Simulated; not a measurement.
**Charge state +1 of C_O in SiO2 (P3_121)**

Wanted: the geometry of C_O at charge +1 in SiO2 (P3_121), and the states that it brings. We take a cell of 72 host atoms with 1 O taken out and 1 C put in.

Calculated with an electronic-structure code; plane-wave PAW DFT, r2SCAN; relaxation and single points of a defect supercell at fixed charge in a uniform background.

## 1. Set-up

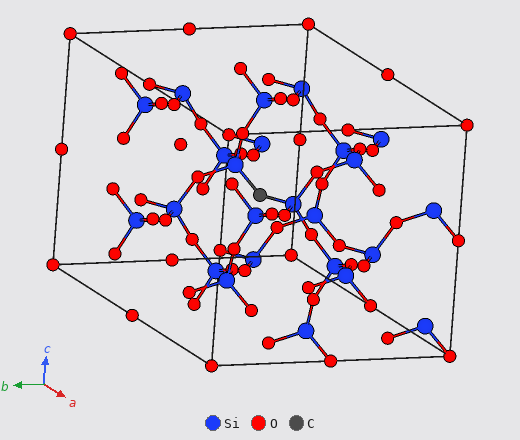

The starting structure, seen from a free direction (silicon blue, oxygen red, carbon dark grey). Bonds to atoms that aren't drawn are left out. Some periodic images of atoms are drawn too.

The cell holds 72 atoms: 24 Si, 47 O and 1 C. Cell: a = 9.842 Å, b = 9.842 Å, c = 10.833 Å, α = 90.0°, β = 90.0°, γ = 120.0°. It derives from SiO2 (space group P3_121). Nearest the centre at fractional (0.293, 0.428, 0.559): C14 at 0.00 Å, Si10 at 1.61 Å, Si30 at 1.62 Å, O16 at 2.62 Å, O34 at 2.62 Å, O9 at 2.62 Å, O35 at 2.64 Å, O4 at 2.65 Å. The cell carries charge +1.

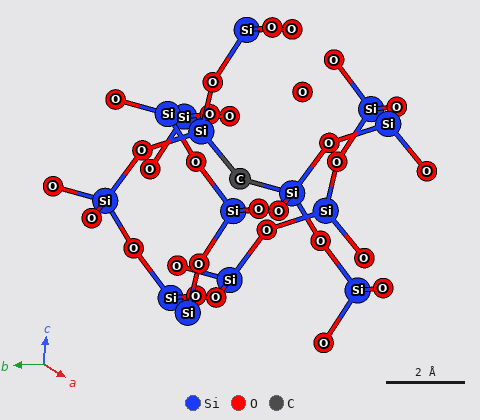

The atoms within 5 Å of the centre. Bonds to atoms that aren't drawn are left out.

Structure file:

```xyz
72
Lattice="9.8422 0.0000 0.0000 -4.9211 8.5236 0.0000 0.0000 0.0000 10.8331" Properties=species:S:1:pos:R:3 pbc="T T T"
Si    1.3066    2.2631    0.0000
Si   -1.1539    1.9987    3.6110
Si    2.3079    0.0000    1.8055
O     0.3072    1.7610    4.2497
O     0.7818    3.6474    0.6387
O    -1.0891    3.1152    2.4442
O     1.3715    1.1466    1.1668
O     3.2424    0.6144    2.9723
O     2.7678    2.5008    4.7778
Si    1.3066    2.2631    5.4165
Si   -1.1539    1.9987    9.0276
Si    2.3079    0.0000    7.2220
O     0.3072    1.7610    9.6663
C     0.7818    3.6474    6.0552
O    -1.0891    3.1152    7.8608
O     1.3715    1.1466    6.5833
O     3.2424    0.6144    8.3889
O     2.7678    2.5008   10.1944
Si   -1.1539    6.5249    0.0000
Si   -3.6145    6.2605    3.6110
Si   -0.1527    4.2618    1.8055
O    -2.1533    6.0228    4.2497
O    -1.6787    7.9092    0.6387
O    -3.5496    7.3770    2.4442
O    -1.0891    5.4084    1.1668
O     0.7818    4.8762    2.9723
O     0.3072    6.7626    4.7778
Si   -1.1539    6.5249    5.4165
Si   -3.6145    6.2605    9.0276
Si   -0.1527    4.2618    7.2220
O    -2.1533    6.0228    9.6663
O    -1.6787    7.9092    6.0552
O    -3.5496    7.3770    7.8608
O    -1.0891    5.4084    6.5833
O     0.7818    4.8762    8.3889
O     0.3072    6.7626   10.1944
Si    6.2277    2.2631    0.0000
Si    3.7672    1.9987    3.6110
Si    7.2290    0.0000    1.8055
O     5.2283    1.7610    4.2497
O     5.7029    3.6474    0.6387
O     3.8320    3.1152    2.4442
O     6.2926    1.1466    1.1668
O     8.1635    0.6144    2.9723
O     7.6889    2.5008    4.7778
Si    6.2277    2.2631    5.4165
Si    3.7672    1.9987    9.0276
Si    7.2290    0.0000    7.2220
O     5.2283    1.7610    9.6663
O     5.7029    3.6474    6.0552
O     3.8320    3.1152    7.8608
O     6.2926    1.1466    6.5833
O     8.1635    0.6144    8.3889
O     7.6889    2.5008   10.1944
Si    3.7672    6.5249    0.0000
Si    1.3066    6.2605    3.6110
Si    4.7684    4.2618    1.8055
O     2.7678    6.0228    4.2497
O     3.2424    7.9092    0.6387
O     1.3715    7.3770    2.4442
O     3.8320    5.4084    1.1668
O     5.7029    4.8762    2.9723
O     5.2283    6.7626    4.7778
Si    3.7672    6.5249    5.4165
Si    1.3066    6.2605    9.0276
Si    4.7684    4.2618    7.2220
O     2.7678    6.0228    9.6663
O     3.2424    7.9092    6.0552
O     1.3715    7.3770    7.8608
O     3.8320    5.4084    6.5833
O     5.7029    4.8762    8.3889
O     5.2283    6.7626   10.1944
```

Known beforehand: the electronic dielectric constant, (2.49, 2.49, 2.52), and the static one, (4.64, 4.64, 4.86), computed on the host (DFPT, PBEsol, on the r2SCAN cell), and a cell off the functional's own equilibrium shifts the ionic part.

The cell's shortest repeat is 9.8 Å.

Spin is on, and the cell's moment is fixed at 3 μB.

## 2. Relaxation, r2SCAN

Each atom starts 0.05 Å or so off its site in a random direction. Forces are taken at one point at (¼, ¼, ¼). The cell holds 1 electron fewer than the neutral one, with a uniform background that keeps it neutral on the whole. The moment is locked at 3 μB to get this spin state; other moments, where tried, are runs of their own.

File qp1_M3.relax/input.yaml:

```yaml
crystal:
  lattice:
    - [4.92110207, 0.0, 0.0]
    - [-2.46055103, 4.2617994, 0.0]
    - [0.0, 0.0, 5.41653476]
  atoms:
    - { symbol: Si, position: [0.53102872, 0.53102872, 0.0] }
    - { symbol: Si, position: [0.0, 0.46897128, 0.66666667] }
    - { symbol: Si, position: [0.46897128, 0.0, 0.33333333] }
    - { symbol: O, position: [0.26903805, 0.413213, 0.78458424] }
    - { symbol: O, position: [0.586787, 0.85582505, 0.11791757] }
    - { symbol: O, position: [0.14417495, 0.73096195, 0.4512509] }
    - { symbol: O, position: [0.413213, 0.26903805, 0.21541576] }
    - { symbol: O, position: [0.73096195, 0.14417495, 0.5487491] }
    - { symbol: O, position: [0.85582505, 0.586787, 0.88208243] }
  supercell: [2, 2, 2]
  defects: [{ substitution: { at: 13, symbol: C } }]
total_charge: 1
basis:
  ecutwfc: 500
  xc_grid: 2
hamiltonian:
  xc: r2scan
  pseudopotentials: { kind: paw, paw: { folder: soft_1 } }
kpoints:
  mp_grid: { grid: [1, 1, 1], shift: [0.25, 0.25, 0.25] }
magnetization:
  spin_polarized: true
  initial_magnetization: 3
  spin_locking: { lock_magnetization: hard }
scf:
  occupations: { method: fixed }
  max_iter: 100
output:
  forces: true
  charged_corrections: { epsilon: [2.49, 2.49, 2.52], static_epsilon: [4.64, 4.64, 4.86] }
relax:
  f_tol: 0.02
  max_steps: 80
  random_displacement: { amplitude: 0.05, seed: 3751 }
checkpoint:
  write: "../qp1_M3.relax.run"
  compress: false
  write_wavefunctions: true
  write_every: 100000
```

Launch:

```sh
$ dft run input.yaml --threads 4 --pin off --max-ram 15073MiB --backend cpu --events-out ev --progress --plain --runs-dir out
```

Numbers of over 12 decimals in the logs are rounded to 6 here.

Log:

```text
[... repeated set-up lines and file paths are left out, and long positions are rounded to six places ...]
Warning: This run holds its total moment fixed (magnetization.spin_locking.lock_magnetization: hard) and mixes its density by anderson or broyden (scf.mixing.algorithm, typed or taken by auto). [...]
Engine: dft, aarch64-unknown-linux-gnu
Pseudopotentials: kind: paw
Pseudopotential: Si, paw, valence charge 4, recommended cutoff 500 eV (meta_gga), soft_1/Si.paw
Pseudopotential: O, paw, valence charge 6, recommended cutoff 500 eV (meta_gga), soft_1/O.paw
Pseudopotential: C, paw, valence charge 4, recommended cutoff 500 eV (meta_gga), soft_1/C.paw
Functional definition: r2SCAN
  parameter k0 = 0.174
  parameter k1 = 0.065
  parameter a1 = 4.9479
  exchange = r2scan_x(k0 = k0, k1 = k1, a1 = a1)
  correlation = r2scan_c
Crystal: 72 atoms, lattice volume = 908.797 Å³
Basis set: ecut = 500 eV, 23025 PW (Γ), exchange–correlation on 144×144×160 points (8 copies of the dense FFT grid, shifted against one another)
Bands: 264, of which v1, the nominal top of the filled ones, is band 191 counted from 1 (190 counted from 0)
Symmetry: 1 space group operations
k-points: 1
Non-local potential: Si, projectors of the file, l = 0: 2, l = 1: 2, l = 2: 1
Non-local potential: O, projectors of the file, l = 0: 2, l = 1: 2, l = 2: 1
Non-local potential: C, projectors of the file, l = 0: 2, l = 1: 2, l = 2: 1
PAW form: soft (Blöchl's): semilocal exchange-correlation on the pseudo side does not see the compensation charge
PAW frozen core: Si, regenerated for the run's functional (the file was generated under x = pbe(κ = 0.804, μ = 0.219515), c = pbe(β = 0.066725))
PAW frozen core: O, regenerated for the run's functional (the file was generated under x = pbe(κ = 0.804, μ = 0.219515), c = pbe(β = 0.066725))
PAW frozen core: C, regenerated for the run's functional (the file was generated under x = pbe(κ = 0.804, μ = 0.219515), c = pbe(β = 0.066725))
PAW one-centre angular grid: Si, 302 points (default); XC on 160 Gauss nodes
PAW one-centre angular grid: O, 302 points (default); XC on 160 Gauss nodes
PAW one-centre angular grid: C, 302 points (default); XC on 219 of its mesh's 2255 points in the sphere
Initial density: superposition of atomic densities (chi_scale 0.1, normalization cell, long waves kept (reshape's long-wave potential 0.22 eV rms))
Starting moments: Σ|m| = 3 μB on 72 of 72 sites
Initial wavefunctions: pseudopotential atomic-orbital guess
Functional: x = r2scan, c = r2scan; τ floored in thin density (d = 2e-4 eV/Å³)
SCF iter   1: F=—  HF=-42429.102281 eV  |F-HF|=—  |Δ(HF+E_count)|=         —  Δρ=6.80e-2 (↑6.80e-2 ↓6.63e-2)  dr2=1.49e2  dr2_τ=4.20e0  dr2_m=8.68e-1  M=3.000 μB ∫|m|=3.064 μB  β_m=1.20  ethr=3.10e-3  ⟨swp⟩=6.0  Hψ=1722  notcnv=0  defer=138
preconditioner: auto → Resta (q_TF=auto, 2.360 Å⁻¹)  ε∞=2.6  [insulator: Δε(μ)=0.087 eV  Ē_g=18.926 eV  n_scr=212 (ndim 8)  ℏωp=24.0 eV  f_vac=0.002  ε∞_Penn≈2.6]
spin=Collinear: Resta preconditioning applied to the charge; magnetization (m = ρ↑ − ρ↓) channel mixes plain (no charge-response kernel on spin).
SCF iter   2: F=—  HF=-42400.194837 eV  |F-HF|=—  |Δ(HF+E_count)|=    2.89e1  Δρ=3.50e-2 (↑3.31e-2 ↓3.50e-2)  dr2=3.91e1  dr2_τ=4.54e-1  dr2_m=3.09e-1  M=3.000 μB ∫|m|=3.374 μB  β_m=1.20  ethr=3.10e-3  ⟨swp⟩=3.5  Hψ=1083  notcnv=0  defer=140  κ⁻¹=1.0e0(r=1)
SCF iter   3: F=—  HF=-42396.709900 eV  |F-HF|=—  |Δ(HF+E_count)|=    3.48e0  Δρ=2.05e-2 (↑1.74e-2 ↓2.05e-2)  dr2=6.55e0  dr2_τ=1.77e-1  dr2_m=5.29e-1  M=3.000 μB ∫|m|=3.443 μB  β_m=1.20  ethr=3.10e-3  ⟨swp⟩=3.5  Hψ=784  notcnv=0  defer=140  κ⁻¹=1.6e-1(r=2)
SCF iter   4: F=—  HF=-42397.499550 eV  |F-HF|=—  |Δ(HF+E_count)|=   7.90e-1  Δρ=1.45e-2 (↑1.27e-2 ↓1.45e-2)  dr2=3.47e0  dr2_τ=7.36e-2  dr2_m=1.31e-1  M=3.000 μB ∫|m|=3.368 μB  β_m=1.20  ethr=1.72e-3  ⟨swp⟩=2.0  Hψ=703  notcnv=0  defer=140  κ⁻¹=3.8e-2(r=3)
SCF iter   5: F=—  HF=-42397.675194 eV  |F-HF|=—  |Δ(HF+E_count)|=   1.76e-1  Δρ=1.17e-2 (↑9.11e-3 ↓1.17e-2)  dr2=1.88e0  dr2_τ=4.76e-2  dr2_m=1.58e-1  M=3.000 μB ∫|m|=3.273 μB  β_m=1.20  ethr=9.11e-4  ⟨swp⟩=2.5  Hψ=396  notcnv=0  defer=142  κ⁻¹=2.5e-2(r=4)
SCF iter   6: F=—  HF=-42397.828523 eV  |F-HF|=—  |Δ(HF+E_count)|=   1.53e-1  Δρ=6.51e-3 (↑5.18e-3 ↓6.51e-3)  dr2=7.26e-1  dr2_τ=1.55e-2  dr2_m=3.89e-2  M=3.000 μB ∫|m|=3.256 μB  β_m=1.20  ethr=4.93e-4  ⟨swp⟩=2.0  Hψ=549  notcnv=0  defer=142  κ⁻¹=7.4e-3(r=5)
SCF iter   7: F=—  HF=-42397.916003 eV  |F-HF|=—  |Δ(HF+E_count)|=   8.75e-2  Δρ=5.16e-3 (↑1.97e-3 ↓5.16e-3)  dr2=3.83e-1  dr2_τ=8.11e-3  dr2_m=5.40e-2  M=3.000 μB ∫|m|=3.259 μB  β_m=1.20  ethr=1.90e-4  ⟨swp⟩=3.0  Hψ=578  notcnv=0  defer=143  κ⁻¹=3.2e-3(r=6)
SCF iter   8: F=—  HF=-42397.934526 eV  |F-HF|=—  |Δ(HF+E_count)|=   1.85e-2  Δρ=3.52e-3 (↑1.01e-3 ↓3.52e-3)  dr2=1.87e-1  dr2_τ=3.21e-3  dr2_m=2.36e-2  M=3.000 μB ∫|m|=3.234 μB  β_m=1.20  ethr=1.01e-4  ⟨swp⟩=2.5  Hψ=543  notcnv=0  defer=143  κ⁻¹=6.8e-4(r=7)
SCF iter   9: F=—  HF=-42397.935336 eV  |F-HF|=—  |Δ(HF+E_count)|=   8.09e-4  Δρ=1.34e-3 (↑6.60e-4 ↓1.34e-3)  dr2=3.14e-2  dr2_τ=6.97e-4  dr2_m=3.31e-3  M=3.000 μB ∫|m|=3.222 μB  β_m=1.20  ethr=4.91e-5  ⟨swp⟩=2.5  Hψ=396  notcnv=0  defer=143  κ⁻¹=4.6e-4(r=8)
SCF iter  10: F=—  HF=-42397.939110 eV  |F-HF|=—  |Δ(HF+E_count)|=   3.77e-3  Δρ=9.73e-4 (↑4.82e-4 ↓9.73e-4)  dr2=1.61e-2  dr2_τ=2.74e-4  dr2_m=1.38e-3  M=3.000 μB ∫|m|=3.221 μB  β_m=1.20  ethr=8.24e-6  ⟨swp⟩=3.0  Hψ=680  notcnv=0  defer=143  κ⁻¹=1.1e-4(r=8)
SCF iter  11: F=—  HF=-42397.941207 eV  |F-HF|=—  |Δ(HF+E_count)|=   2.10e-3  Δρ=4.54e-4 (↑2.97e-4 ↓4.54e-4)  dr2=3.49e-3  dr2_τ=7.23e-5  dr2_m=2.96e-4  M=3.000 μB ∫|m|=3.220 μB  β_m=1.20  ethr=4.23e-6  ⟨swp⟩=2.5  Hψ=539  notcnv=0  defer=143  κ⁻¹=3.7e-4(r=8)
SCF iter  12: F=—  HF=-42397.943022 eV  |F-HF|=—  |Δ(HF+E_count)|=   1.82e-3  Δρ=2.00e-4 (↑1.65e-4 ↓2.00e-4)  dr2=7.54e-4  dr2_τ=1.76e-5  dr2_m=3.59e-5  M=3.000 μB ∫|m|=3.219 μB  β_m=1.20  ethr=9.16e-7  ⟨swp⟩=2.0  Hψ=676  notcnv=0  defer=143  κ⁻¹=1.3e-4(r=8)
SCF iter  13: F=—  HF=-42397.943437 eV  |F-HF|=—  |Δ(HF+E_count)|=   4.14e-4  Δρ=1.50e-4 (↑9.13e-5 ↓1.50e-4)  dr2=4.53e-4  dr2_τ=7.23e-6  dr2_m=2.68e-5  M=3.000 μB ∫|m|=3.219 μB  β_m=1.20  ethr=1.98e-7  ⟨swp⟩=2.0  Hψ=684  notcnv=0  defer=143  κ⁻¹=5.5e-5(r=8)
SCF iter  14: F=—  HF=-42397.943579 eV  |F-HF|=—  |Δ(HF+E_count)|=   1.43e-4  Δρ=1.14e-4 (↑4.72e-5 ↓1.14e-4)  dr2=1.78e-4  dr2_τ=4.14e-6  dr2_m=2.70e-5  M=3.000 μB ∫|m|=3.218 μB  β_m=1.20  ethr=1.19e-7  ⟨swp⟩=1.5  Hψ=535  notcnv=0  defer=143  κ⁻¹=4.1e-5(r=8)
[...]
SCF iter   2: F=—  HF=-42402.110634 eV  |F-HF|=—  |Δ(HF+E_count)|=   2.17e-4  Δρ=8.80e-5 (↑8.80e-5 ↓8.34e-5)  dr2=2.17e-4  dr2_τ=1.70e-6  dr2_m=1.49e-6  M=3.000 μB ∫|m|=3.122 μB  β_m=1.20  ethr=1.21e-7  ⟨swp⟩=2.5  Hψ=836  notcnv=0  defer=143  κ⁻¹=1.0e0(r=1)
SCF iter   3: F=—  HF=-42402.110608 eV  |F-HF|=—  |Δ(HF+E_count)|=   2.62e-5  Δρ=4.88e-5 (↑4.77e-5 ↓4.88e-5)  dr2=5.95e-5  dr2_τ=8.10e-7  dr2_m=2.44e-7  M=3.000 μB ∫|m|=3.122 μB  β_m=1.20  ethr=5.69e-8  ⟨swp⟩=2.5  Hψ=583  notcnv=0  defer=140  κ⁻¹=8.5e-2(r=2)
SCF iter   4: F=—  HF=-42402.111334 eV  |F-HF|=—  |Δ(HF+E_count)|=   7.25e-4  Δρ=2.21e-5 (↑2.21e-5 ↓2.19e-5)  dr2=1.25e-5  dr2_τ=1.87e-7  dr2_m=6.90e-8  M=3.000 μB ∫|m|=3.122 μB  β_m=1.20  ethr=1.56e-8  ⟨swp⟩=2.5  Hψ=662  notcnv=0  defer=139  κ⁻¹=6.5e-3(r=3)
SCF iter   5: F=—  HF=-42402.111335 eV  |F-HF|=—  |Δ(HF+E_count)|=   9.42e-7  Δρ=9.64e-6 (↑9.44e-6 ↓9.64e-6)  dr2=1.62e-6  dr2_τ=3.45e-8  dr2_m=9.35e-8  M=3.000 μB ∫|m|=3.122 μB  β_m=1.20  ethr=3.28e-9  ⟨swp⟩=2.0  Hψ=671  notcnv=0  defer=139  κ⁻¹=1.2e-3(r=4)
SCF iter   6: F=—  HF=-42402.111335 eV  |F-HF|=—  |Δ(HF+E_count)|=   4.97e-7  Δρ=5.78e-6 (↑5.22e-6 ↓5.78e-6)  dr2=5.98e-7  dr2_τ=1.03e-8  dr2_m=5.67e-9  M=3.000 μB ∫|m|=3.122 μB  β_m=1.20  ethr=4.26e-10  ⟨swp⟩=2.0  Hψ=629  notcnv=0  defer=139  κ⁻¹=3.8e-4(r=5)
SCF iter   7: F=—  HF=-42402.111335 eV  |F-HF|=—  |Δ(HF+E_count)|=   1.34e-7  Δρ=3.01e-6 (↑2.58e-6 ↓3.01e-6)  dr2=1.65e-7  dr2_τ=3.20e-9  dr2_m=6.24e-9  M=3.000 μB ∫|m|=3.122 μB  β_m=1.20  ethr=1.57e-10  ⟨swp⟩=2.5  Hψ=774  notcnv=0  defer=139  κ⁻¹=9.7e-5(r=6)
SCF iter   8: F=-42402.111335 eV  HF=-42402.111335 eV  |F-HF|=9.45e-9  |Δ(HF+E_count)|=   5.77e-8  Δρ=8.50e-7 (↑8.50e-7 ↓8.48e-7)  dr2=1.89e-8  dr2_τ=3.49e-10  dr2_m=7.67e-10  M=3.000 μB ∫|m|=3.122 μB  ethr=2.62e-11  ⟨swp⟩=4.0  Hψ=1558  notcnv=0
SCF 10 converged in 8 iterations: F = -42402.111335 eV  dr2 = 1.89e-8
relax step  10: F+E_penalty+E_count = -42402.11133526 eV  Δ(F+E_penalty+E_count) = -1.994e-4 eV  max|allowed force component| = 1.680e-2 eV/Å  Δτ_max = 0.0030 Å  (8 SCF iters, accepted)
NSCF: frozen V_eff on 1 k-points
the band table was solved once a step of the walk had ended and its energy, with any forces and stress, was formed, with the checks that follow a solve (2920 applications of the Hamiltonian). They found nothing against the state; [...]
iter 1 solved again at ethr=4.99e-12 eV; its pass at ethr=3.10e-3 eV (dr2=1.90e-8 eV) is discarded
SCF iter   1: F=—  HF=-42402.111335 eV  |F-HF|=—  |Δ(HF+E_count)|=         —  Δρ=8.51e-7 (↑8.51e-7 ↓8.48e-7)  dr2=1.89e-8  dr2_τ=3.49e-10  dr2_m=7.68e-10  M=3.000 μB ∫|m|=3.122 μB  β_m=1.20  ethr=4.99e-12  ⟨swp⟩=1.0  Hψ=1468  notcnv=0
SCF iter   2: F=-42402.111335 eV  HF=-42402.111335 eV  |F-HF|=6.48e-9  |Δ(HF+E_count)|=   6.47e-9  Δρ=5.79e-7 (↑5.52e-7 ↓5.79e-7)  dr2=9.74e-9  dr2_τ=1.45e-10  dr2_m=3.56e-11  M=3.000 μB ∫|m|=3.122 μB  ethr=4.96e-12  ⟨swp⟩=3.0  Hψ=1083  notcnv=0
SCF 11 converged in 2 iterations: F = -42402.111335 eV  dr2 = 9.74e-9
NSCF: frozen V_eff on 1 k-points
the band table was solved once a step of the walk had ended and its energy, with any forces and stress, was formed, with the checks that follow a solve (1856 applications of the Hamiltonian). They found nothing against the state; [...]
SCF converged after 2 iterations
Stability not checked: this state was not tested for a lower state beside it, because the mixer in use, unlike msr1, does not test its closes by its own steps (another_mixer; see scf.mixing.algorithm and scf.lower_state_search)
Magnetization: 3.0000 μB (192.0000 up, 189.0000 down)
Absolute magnetization: 3.1233 μB (∫|ρ↑−ρ↓|, with the PAW one-centre terms)
Spin contamination: 0.0113 ħ² per cell (⟨S²⟩ above its minimum at these occupations)
Per-site moments (μB) at R_I (Å): [(-1.9131219959854865e-5, 0.664926), (-0.000399041, 0.661873), (-4.356110786985437e-5, 0.664445), [... 69 left out ...]
Free energy (F): -42402.111335 eV
Harris-Foulkes:  -42402.111335 eV  (|F-HF|=6.48e-9)
Internal energy: -42402.111335 eV  (E = F + TS)
E sigma→0 (E₀):  -42402.111335 eV
Fermi energy:    2.485501 (↑ 2.501041, ↓ 2.039597) eV
--- Per-component energies (eV) ---
  E_band       = -1914.843251
  E_kinetic    = 9293.759124
  E_local      = -23123.183735  (includes V_loc(G=0)·N_el)
  E_nonlocal   = 2961.562689
  E_hartree    = 8482.177867
  E_xc         = -4684.786335
  E_vxc        = -6167.440960  (∫ρ·V_xc dr)
  E_paw        = -20338.050820  (= ΣΔE_a)
  E_vpaw       = -2229.234251  (= ΣTr[D̂ρ^β])
  E_aug_tail   = 0.013407  (compensation charges beyond the density's cutoff)
  E_vtau       = 385.323485  (kinetic-family band-sum trace: ∫τ·v_τ [+ j·A + Jᵃ·Aᵃ] dr)
  E_ewald      = -14990.243132
  E_core_change = -3.360401  (= ΣΔE_core)
  E_smearing   = -0.000000  (= −TS)
  E_closure    = 0.000000  (closes the sum)
  E_deformation_potential = 11.876437  (in the stress; not in F)
  Σ components = -42402.111335   (vs F -42402.111335, Δ=0.00e0)
--- Forces (eV/Å), atoms counted from 1 ---
  atom   1  Si     0.00043617     0.00420311     0.00080490
  atom   2  Si    -0.00128085     0.00390180     0.00191274
  [... 1 atom left out ...]
  atom   4  O      0.00222595    -0.00093834     0.00123819
  [... 4 atoms left out ...]
  atom   9  O     -0.01678379    -0.00275645     0.01077514
  atom  10  Si     0.01044989     0.00908475    -0.00430649
  [... 3 atoms left out ...]
  atom  14  C     -0.00571904    -0.00039491     0.00705896
  atom  15  O      0.00509432     0.00153605     0.00027743
  atom  16  O     -0.00143187    -0.00164853     0.00027007
  [... 9 atoms left out ...]
  atom  26  O      0.00267939     0.00059992    -0.00233948
  [... 3 atoms left out ...]
  atom  30  Si     0.00785122     0.00294737     0.00168592
  [... 3 atoms left out ...]
  atom  34  O      0.00377966    -0.00747465     0.00800964
  atom  35  O     -0.01110834    -0.01332809    -0.01600627
  [... 37 atoms left out ...]
  max |Σ_I F_I| component: 6.30e-3 eV/Å
--- Charged-cell corrections in eV (Makov–Payne, q = +1.000 e, ε = [4.640, 4.640, 4.860]) ---
  F (periodic)     = -42402.111335  (uncorrected; the corrections below are reported, never added to it)
  E_corr1          = +0.447975  (monopole, q²α_M/2ε̄L, of the cell on which ε is isotropic)
  F Makov-Payne    = -42401.663361  (F + E_corr1; no measured alignment; for a localised charge, not one spread in a band: unchecked)
  no potential alignment in this run, which stands beside a crystal: run the host's input off dft write-host-input, and read the two finished runs by dft place-levels (neither reads a slab, a wire or a sheet, whose cell leaves a vacuum)
--- Band table (eV) ---
  k-point 0 ↑: bands = ["-18.2956", "-18.1699", "-18.0245", "-17.9767", [... 256 left out ...] "14.8695", "14.9652", "15.0211", "15.0431"]
  k-point 0 ↓: bands = ["-18.2062", "-18.0751", "-17.9925", "-17.9455", [... 256 left out ...] "14.9190", "15.0579", "15.0713", "15.0916"]
--- Relaxed structure (10 steps of the walk, 9 accepted, 0 SCFs on fresh bases) ---
  F+E_penalty+E_count = -42402.11133526 eV   max|allowed force component| = 1.680e-2 eV/Å
  atoms:
    - { symbol: Si, position: [0.267562, 0.268963, 0.000505] }
    - { symbol: Si, position: [-0.002287, 0.235351, 0.330932] }
    [... 1 atom left out ...]
    - { symbol: O, position: [0.133224, 0.204343, 0.388316] }
    [... 4 atoms left out ...]
    - { symbol: O, position: [0.426309, 0.275728, 0.440561] }
    - { symbol: Si, position: [0.262750, 0.248007, 0.493148] }
    [... 3 atoms left out ...]
    - { symbol: C, position: [0.319182, 0.450955, 0.550994] }
    - { symbol: O, position: [0.068329, 0.363943, 0.725722] }
    - { symbol: O, position: [0.200075, 0.131482, 0.608798] }
    [... 9 atoms left out ...]
    - { symbol: O, position: [0.362747, 0.572179, 0.275841] }
    [... 3 atoms left out ...]
    - { symbol: Si, position: [0.226939, 0.511183, 0.679312] }
    [... 3 atoms left out ...]
    - { symbol: O, position: [0.202524, 0.639877, 0.608258] }
    - { symbol: O, position: [0.360768, 0.577118, 0.782924] }
    [... 37 atoms left out ...]
```

Elapsed: 7.6 min, on 4 threads of Arm Neoverse V1, shared host; peak memory 3.6 GiB; 30 min of CPU time.

[end of part 1 of 2]

[Logs are printed without paths, hosts, clocks, repeated set-up lines and the standing remarks that a program may print on its own settings, such as how far it seeks lower states.]

[Hosts, paths, dates, database ids (printed as entryN), source tags and the programs' standing remarks are cut or masked in the printed files.]

[A defect's name tells the site on which it was built; relaxed atoms can leave that site.]

[For some hosts the program warned that the k-mesh of the response run may be too coarse for force constants and the static dielectric constant; such warnings are not shown here.]
